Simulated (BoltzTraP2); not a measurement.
# RbLuS₂: Seebeck coefficient across the gap

RbLuS₂, trigonal, space group R3̄m (No. 166), a = 3.991 Å and c = 22.838 Å. Bands from the unnamed code with PBEsol, interpolated and summed by BoltzTraP2 with a constant relaxation time.

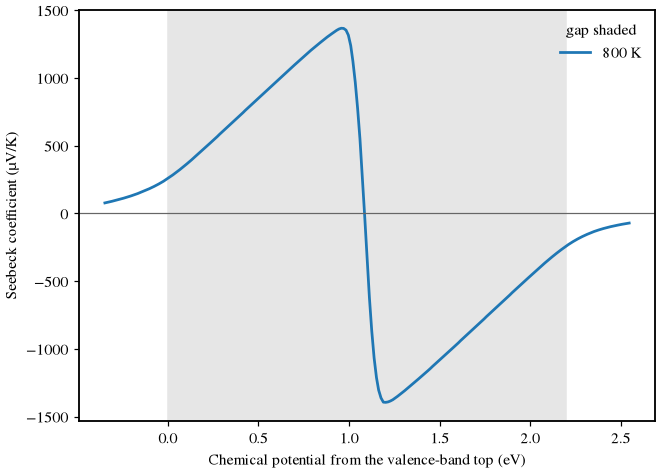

At 800 K S reaches 1368 µV/K on the hole side of the gap and −1394 µV/K on the electron side. It passes through zero at 1.09 eV, where the parts of holes and electrons cancel, close to the middle of the gap. The rule of Goldsmid and Sharp, E_g ≈ 2e|S|T at the largest |S|, gives 2.23 eV; the gap of these bands is 2.20 eV. PBEsol tends to make gaps too small, and the peaks with them.

Unless a measurement is named, the values are calculated.

Measured cost of this study's runs, whether or not they are used above (PBEsol, RbLuS2, 4 atoms), all on 2 threads of Intel Xeon Platinum 8259CL at 2.50GHz (Skylake/Cascade Lake), shared host:

| program | run | k-mesh | cutoff | dense mesh | wall time |
| --- | --- | --- | --- | --- | --- |
| unnamed code | relaxation of atoms | 9×9×9 | 420 eV | – | 31 s |
| unnamed code | SCF, dense-mesh levels and bands, from a saved state | 9×9×9 | 420 eV | 18×18×18 | 35 s |
| BoltzTraP2 | BoltzTraP2 interpolation and integration | – | – | 18×18×18 | 11 s |
